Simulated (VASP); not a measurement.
# The band structure of Zr₂Ir

Zr₂Ir, tetragonal, space group I4/mcm (No. 140), a = 6.414 Å and c = 5.619 Å. The bands below were computed with LDA in VASP (5 × 5 × 5 k-points). Zero is the Fermi level.

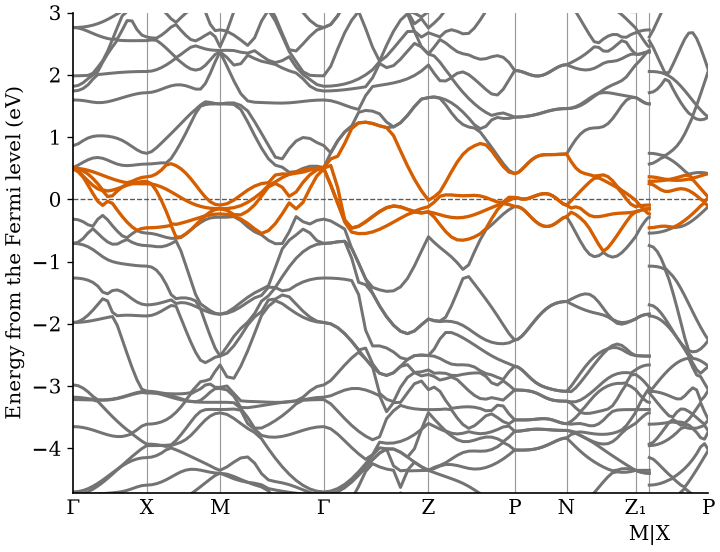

There is no gap: four bands pass through the Fermi level on the path. The lowest of them runs from −0.83 eV between Z₁ and N (about 47 % of the way from Z₁) to 0.49 eV at Γ. Another, higher up, runs from −0.46 eV between Γ and Z (about 27 % of the way from Γ) to 0.50 eV at Γ. Spin–orbit coupling is left out; with Ir in the crystal it would split and shift some of these bands, gaps included.

Cost of the run (VASP, SCF and bands, LDA, Zr2Ir, 6 atoms, k-mesh 5×5×5, cutoff 400 eV): 1.8 min of wall time on 4 MPI ranks of AMD EPYC 7R43 (Zen 3), shared host.
